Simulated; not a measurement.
# Br on the O site in BaO: how the atoms around it move

Br on the O site in BaO, a crystal with space group Fm3̄m: neutral, in a supercell of 54 atoms whose total spin moment was set to 1 μB. The atoms were relaxed with r²SCAN.

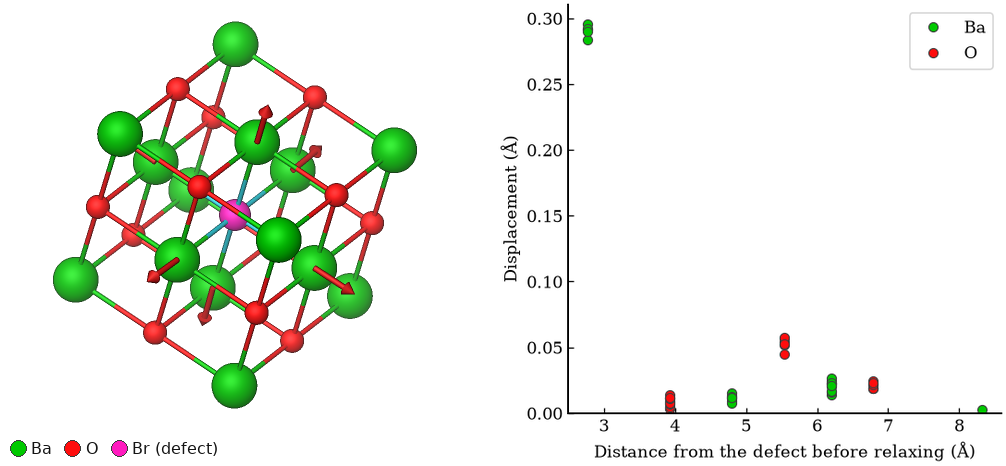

Left: the surroundings of the defect before relaxing, with arrows 5 times as long as the displacements. Right: how far each other atom moves.

The nearest neighbours of the Br atom are six Ba. Their distance from it grows from 2.77 to 3.06 Å on average. The largest displacement of another atom is 0.30 Å; beyond 5.9 Å, half the shortest distance between a defect and its periodic image, no atom moves by more than 0.03 Å.

Run time: 8 min on 4 threads of Arm Neoverse V1, shared host (relaxation of atoms, r2SCAN, spin-polarised, Ba27BrO26, 54 atoms, k-mesh 1×1×1, cutoff 500 eV).
